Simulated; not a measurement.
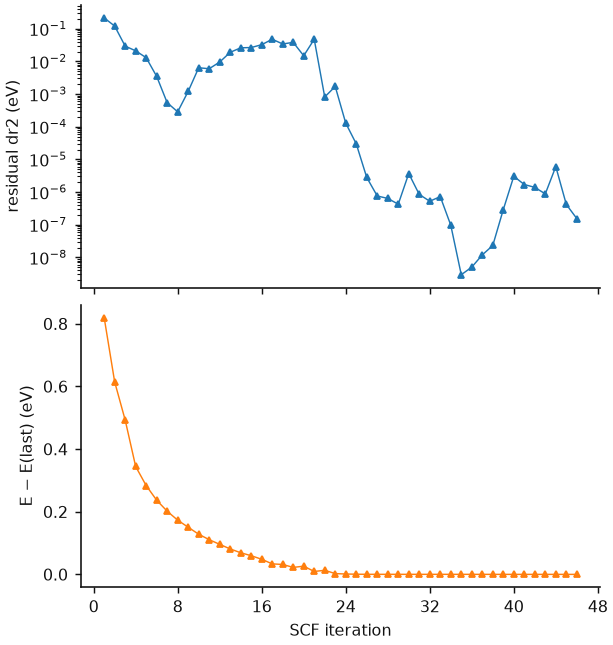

The plot shows the SCF iterations of a calculation: density residual dr2, Harris–Foulkes energy less its last value. The run starts from the density of an earlier run.

System: CoO (I4/mmm, 2 atoms in the cell).
Method: DFT PBE+U, spin-orbit coupling, plane waves, PAW; cutoff 420 eV, 14×14×14 k-mesh, Gaussian smearing of 0.05 eV, U = 1.3 eV on Co d.

> Did the calculation converge?

It was still iterating, at step 46, when the time limit ended it. The residual wanders between about 2.9 × 10⁻⁹ and 6 × 10⁻⁶ over the last 15 steps, with no lasting fall. The program keeps the magnetisation out of the quasi-Newton mixer until iteration 19 and then restarts the mixer with it.

Run time: the PBE+U single point with spin-orbit coupling behind this was stopped at its time limit after 2.6 min of wall time on 4 threads of Arm Neoverse V1. Shared host; development build.
